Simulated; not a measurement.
# Preparing YOF (P4/nmm) as a host crystal, part 3 of 3

Aim: the runs on the perfect crystal YOF (P4/nmm) that a defect calculation needs first.

Plane-wave PAW DFT, LDA; relaxation of the host's cell and atoms (the session's first sound run).

So far. Step 3 (Dielectric tensors of the host): The principal values of the electronic dielectric tensor are 3.16, 3.64 and 3.64. The principal values of the static dielectric tensor are 9.05, 14.50 and 14.50.

## (7) Defect free supercell relaxed from displaced atoms

This step: plane-wave PAW DFT, LDA; relaxation of the defect-free supercell from random displacements, a test of the host's stability.

pristine.rattled/input.yaml reads:

```yaml
crystal:
  lattice:
    - [-3.7707265118, 3.7707265118, 5.3553277103]
    - [3.7707265118, -3.7707265118, 5.3553277103]
    - [3.7707265118, 3.7707265118, -5.3553277103]
  atoms:
    - { symbol: "Y", position: [0.3565836711, 0.1065836711, 0.75] }
    - { symbol: "Y", position: [0.3565836711, 0.6065836711, 0.25] }
    - { symbol: "Y", position: [0.8565836711, 0.1065836711, 0.25] }
    - { symbol: "Y", position: [0.8565836711, 0.6065836711, 0.75] }
    - { symbol: "Y", position: [0.3934163289, 0.1434163289, 0.25] }
    - { symbol: "Y", position: [0.3934163289, 0.6434163289, 0.75] }
    - { symbol: "Y", position: [0.8934163289, 0.1434163289, 0.75] }
    - { symbol: "Y", position: [0.8934163289, 0.6434163289, 0.25] }
    - { symbol: O, position: [0.25, 0.25, 0.0] }
    - { symbol: O, position: [0.25, 0.75, 0.5] }
    - { symbol: O, position: [0.75, 0.25, 0.5] }
    - { symbol: O, position: [0.75, 0.75, 0.0] }
    - { symbol: O, position: [0.0, 0.0, 0.5] }
    - { symbol: O, position: [0.0, 0.5, 0.0] }
    - { symbol: O, position: [0.5, 0.0, 0.0] }
    - { symbol: O, position: [0.5, 0.5, 0.5] }
    - { symbol: F, position: [0.25, 0.25, 0.5] }
    - { symbol: F, position: [0.25, 0.75, 0.0] }
    - { symbol: F, position: [0.75, 0.25, 0.0] }
    - { symbol: F, position: [0.75, 0.75, 0.5] }
    - { symbol: F, position: [0.0, 0.0, 0.0] }
    - { symbol: F, position: [0.0, 0.5, 0.5] }
    - { symbol: F, position: [0.5, 0.0, 0.5] }
    - { symbol: F, position: [0.5, 0.5, 0.0] }
basis:
  ecutwfc: 420
  xc_grid: 2
hamiltonian:
  xc: lda
kpoints:
  mp_grid: { grid: [1, 1, 1] }
scf:
  occupations: { method: fermi_dirac, width: 0.01 }
  max_iter: 80
output:
  forces: true
relax:
  f_tol: 0.01
  max_steps: 120
  random_displacement: { amplitude: 0.08, seed: 57 }
checkpoint:
  write: "../pristine.rattled.run"
  compress: false
  write_wavefunctions: false
  write_every: 100000
```

On the command line:

```
$ dft run input.yaml --threads 4 --pin off --max-ram 7536MiB --backend cpu --events-out ev --progress --plain --runs-dir out
```

Numbers of over 12 decimals in the logs are rounded to 6 here.

Output:

```text
[...]
Crystal: 24 atoms, lattice volume = 304.576 Å³
Basis set: ecut = 420 eV, 5961 PW (Γ), exchange–correlation on 108×108×108 points (8 copies of the dense FFT grid, shifted against one another)
Bands: 120, of which v1, the nominal top of the filled ones, is band 96 counted from 1 (95 counted from 0)
Symmetry: 1 space group operations
k-points: 1
[...]
SCF iter   1: F=—  HF=-40807.737389 eV  |F-HF|=—  |Δ(HF+E_count)|=         —  Δρ=1.50e-2  dr2=4.96e-1  ethr=1.77e-3  ⟨swp⟩=5.0  Hψ=425  notcnv=0  defer=3
[...]
SCF iter   7: F=-40807.606408 eV  HF=-40807.606409 eV  |F-HF|=1.79e-6  |Δ(HF+E_count)|=   7.26e-7  Δρ=3.05e-5  dr2=2.26e-6  ethr=1.30e-9  ⟨swp⟩=4.0  Hψ=363  notcnv=0
SCF 1 converged in 7 iterations: F = -40807.606408 eV  dr2 = 2.26e-6
[...]
relax step   1: F+E_penalty+E_count = -40807.60640758 eV  Δ(F+E_penalty+E_count) = +0.000e0 eV  max|allowed force component| = 1.840e0 eV/Å  Δτ_max = 0.0000 Å  (7 SCF iters, dr2 threshold 2.50e-6 eV, accepted)
[...]
relax step   2: F+E_penalty+E_count = -40808.14844421 eV  Δ(F+E_penalty+E_count) = -5.420e-1 eV  max|allowed force component| = 7.856e-1 eV/Å  Δτ_max = 0.1526 Å  (6 SCF iters, dr2 threshold 1.00e-4 eV, accepted)
relax step   3: F+E_penalty+E_count = -40808.42885814 eV  Δ(F+E_penalty+E_count) = -2.804e-1 eV  max|allowed force component| = 1.547e-2 eV/Å  Δτ_max = 0.0882 Å  (6 SCF iters, dr2 threshold 3.86e-5 eV, accepted)
relax step   4: F+E_penalty+E_count = -40808.42885914 eV  Δ(F+E_penalty+E_count) = -1.005e-6 eV  max|allowed force component| = 1.526e-2 eV/Å  Δτ_max = 0.0000 Å  (4 SCF iters, accepted)
SCF iter   1: F=—  HF=-40808.429149 eV  |F-HF|=—  |Δ(HF+E_count)|=         —  Δρ=5.56e-4  dr2=4.09e-4  ethr=2.96e-6  ⟨swp⟩=2.0  Hψ=236  notcnv=0  defer=19
[...]
SCF iter   6: F=-40808.429005 eV  HF=-40808.429005 eV  |F-HF|=1.36e-8  |Δ(HF+E_count)|=   2.52e-8  Δρ=2.74e-6  dr2=1.69e-8  ethr=5.21e-11  ⟨swp⟩=4.0  Hψ=327  notcnv=0
SCF 5 converged in 6 iterations: F = -40808.429005 eV  dr2 = 1.69e-8
relax step   5: F+E_penalty+E_count = -40808.42900506 eV  Δ(F+E_penalty+E_count) = -1.459e-4 eV  max|allowed force component| = 7.589e-4 eV/Å  Δτ_max = 0.0059 Å  (6 SCF iters, accepted)
SCF converged after 6 iterations
Free energy (F): -40808.429005 eV
[...]
Internal energy: -40808.429005 eV  (E = F + TS)
E sigma→0 (E₀):  -40808.429005 eV
Fermi energy:    11.011834 eV
[...]
--- Forces (eV/Å), atoms counted from 1 ---
  atom   1  Y      0.00009505     0.00048832     0.00029106
  atom   2  Y      0.00031222     0.00013957     0.00012344
  atom   3  Y      0.00029084    -0.00017438     0.00020612
  atom   4  Y     -0.00004744    -0.00005168     0.00066190
  atom   5  Y     -0.00017841     0.00007604    -0.00007968
  atom   6  Y     -0.00015232     0.00026726    -0.00020567
  atom   7  Y     -0.00009985     0.00028742    -0.00021275
  atom   8  Y     -0.00010952    -0.00015643    -0.00006196
  atom   9  O     -0.00012252     0.00034327     0.00007260
  atom  10  O     -0.00006617    -0.00009306    -0.00015200
  atom  11  O      0.00010104     0.00001925     0.00037351
  atom  12  O     -0.00032067     0.00005075    -0.00019384
  atom  13  O      0.00009439     0.00003376    -0.00004114
  atom  14  O      0.00008335    -0.00010129    -0.00055058
  atom  15  O      0.00002254     0.00032770    -0.00006707
  atom  16  O     -0.00008395    -0.00012740     0.00005597
  atom  17  F     -0.00038962     0.00034142     0.00010882
  atom  18  F     -0.00001169    -0.00047078    -0.00003586
  atom  19  F      0.00004888    -0.00075522     0.00007171
  atom  20  F     -0.00011867     0.00039609     0.00012777
  atom  21  F      0.00031581     0.00006363    -0.00020927
  atom  22  F     -0.00001552    -0.00006881    -0.00000349
  atom  23  F     -0.00014742    -0.00036376    -0.00007499
  atom  24  F      0.00048648    -0.00038245    -0.00019454
  max |Σ_I F_I| component: 8.92e-5 eV/Å
--- Relaxed structure (5 steps of the walk, 5 accepted, 0 SCFs on fresh bases) ---
  F+E_penalty+E_count = -40808.42900506 eV   max|allowed force component| = 7.589e-4 eV/Å
  atoms:
    - { symbol: Y, position: [0.359140, 0.109375, 0.752066] }
    - { symbol: Y, position: [0.359153, 0.609371, 0.252071] }
    - { symbol: Y, position: [0.859146, 0.109371, 0.252072] }
    - { symbol: Y, position: [0.859141, 0.609370, 0.752071] }
    - { symbol: Y, position: [0.397223, 0.147455, 0.252069] }
    - { symbol: Y, position: [0.397226, 0.647464, 0.752076] }
    - { symbol: Y, position: [0.897224, 0.147459, 0.752073] }
    - { symbol: Y, position: [0.897234, 0.647454, 0.252076] }
    - { symbol: O, position: [0.253156, 0.253586, 0.002211] }
    - { symbol: O, position: [0.253223, 0.753250, 0.501934] }
    - { symbol: O, position: [0.753210, 0.253240, 0.501929] }
    - { symbol: O, position: [0.753161, 0.753589, 0.002218] }
    - { symbol: O, position: [0.003355, 0.003383, 0.502213] }
    - { symbol: O, position: [0.003030, 0.503452, 0.001934] }
    - { symbol: O, position: [0.503017, 0.003450, 0.001930] }
    - { symbol: O, position: [0.503354, 0.503385, 0.502216] }
    - { symbol: F, position: [0.252550, 0.253530, 0.501554] }
    - { symbol: F, position: [0.253856, 0.753312, 0.002628] }
    - { symbol: F, position: [0.753866, 0.253310, 0.002636] }
    - { symbol: F, position: [0.752552, 0.753519, 0.501544] }
    - { symbol: F, position: [0.003310, 0.002770, 0.001542] }
    - { symbol: F, position: [0.003097, 0.504058, 0.502621] }
    - { symbol: F, position: [0.503105, 0.004063, 0.502631] }
    - { symbol: F, position: [0.503327, 0.502767, 0.001551] }
```

It took 3 s on 4 threads of Intel Xeon Platinum 8488C (Sapphire Rapids), shared host; peak memory 0.57 GiB; 9.6 s of CPU time.

Relaxation path:

```
step  energy less that of the first step (eV)  largest force component (eV/Å)
   1                                   0.0000                          1.8395
   2                                  -0.5420                          0.7856
   3                                  -0.8224                          0.0155
   4                                  -0.8225                          0.0153
   5                                  -0.8226                          0.0008
```

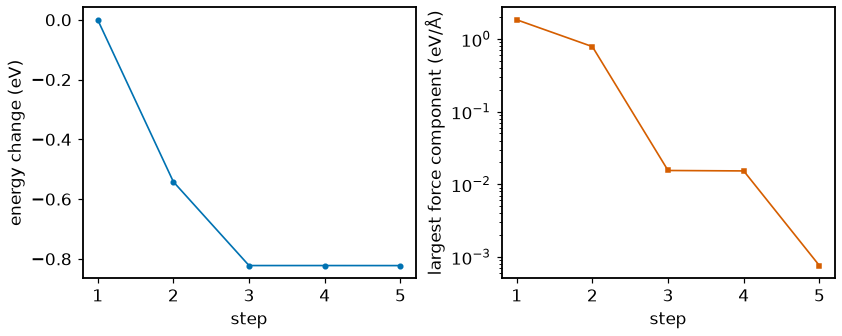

Energy and largest force along the relaxation.

The relaxed structure:

```xyz
24
Lattice="-3.7707 3.7707 5.3553 3.7707 -3.7707 5.3553 3.7707 3.7707 -5.3553" Properties=species:S:1:pos:R:3 pbc="T T T"
Y     1.8940    3.7776   -1.5185
Y     1.8940    0.0070    3.8368
Y    -1.8767    3.7777    3.8368
Y     1.8940    3.7777    3.8368
Y     0.0087    1.8923    1.5670
Y     3.7795    1.8923    1.5670
Y     0.0087    5.6630    1.5670
Y     0.0087    1.8924    6.9224
O     0.0100    0.0067    2.7019
O     3.7781    0.0072    2.7020
O     0.0074    3.7779    2.7019
O     0.0100    0.0067    8.0573
O     1.8938    1.8936   -2.6534
O     1.8942   -1.8797    2.7020
O    -1.8765    1.8910    2.7020
O     1.8938    1.8936    2.7019
F     1.8949    1.8875    0.0242
F     1.8932   -1.8734    5.3796
F    -1.8775    1.8974    5.3796
F     1.8948    1.8875    5.3796
F     0.0038    0.0078    0.0243
F     3.7842    0.0063    0.0243
F     0.0135    3.7770    0.0243
F     0.0037    0.0080    5.3797
```

The relaxation ends 34 meV an atom lower than the displaced start, with a largest force component of 7.6e-4 eV/Å.

## (8) Summary of results

| Property | Result |
| --- | --- |
| primitive cell vectors, lengths | 3.771, 3.771, 5.355 Å |
| electronic dielectric constant | principal values (3.16, 3.64, 3.64) |
| static dielectric constant | principal values (9.05, 14.50, 14.50) |
| gap on the k-mesh of the response run (PBEsol) | 5.20 eV |
| supercell relaxed in its symmetry less the displaced and relaxed one | 0.000 eV |
| energy an atom at the zone centre alone less that on the dense mesh | 0.063 eV |

Step 6: From the first step to the last the energy fell by 0.005 eV, and the largest move was 0.007 Å (Y4 and 7 other atoms alike). Step 7: The energy fell by 0.823 eV from the randomly displaced start; against the sites as typed, Y4 ends farthest off, by 0.01 Å, once the mean shift is taken out. The displaced cell ends within 0.01 eV of the symmetric one relaxed in its symmetry, so no lower structure shows in this supercell. The k-mesh can miss the band edges, so this gap is an upper bound at this level. All at zero temperature.

[Logs are printed without paths, hosts, clocks, repeated set-up lines and the standing remarks that a program may print on its own settings, such as how far it seeks lower states.]

[Hosts, paths, dates, database ids (printed as entryN), source tags and the programs' standing remarks are cut or masked in the printed files.]

[Runs of the host that timed out are not shown.]

[For some hosts the program warned that the k-mesh of the response run may be too coarse for force constants and the static dielectric constant; such warnings are not always shown.]
